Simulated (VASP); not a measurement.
# HfO₂: electron bands

HfO₂ in the cubic space group Fm3̄m, with a = 5.115 Å. The plot shows bands calculated in VASP with the r²SCAN functional and spin–orbit coupling (a plane-wave cutoff of 460 eV and 8 × 8 × 8 k-points). Dots are the computed points. Zero is the top of the valence band.

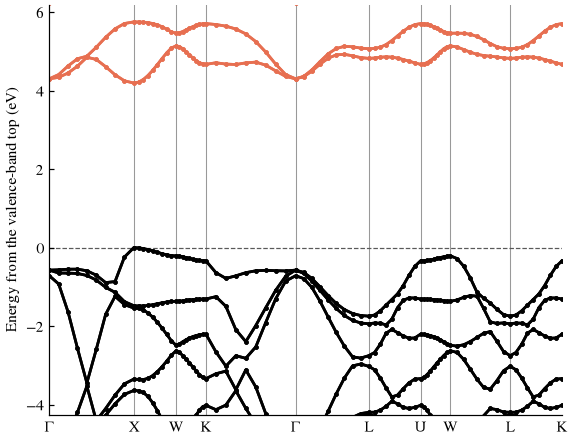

## Questions

1. Where on the path is the highest filled state?
2. Where is the bottom of the conduction band?
3. Is the gap on this path direct, and how large is it?

## Answers

1. At X.
2. At X.
3. Direct, 4.20 eV.

Pure HfO₂ takes this form only at high temperature.

The run (VASP, SCF and bands, r2SCAN, spin-orbit, HfO2, 3 atoms, k-mesh 8×8×8, cutoff 460 eV) took 2.5 min on 4 MPI ranks of Intel Xeon 6975P-C (Granite Rapids), shared host.
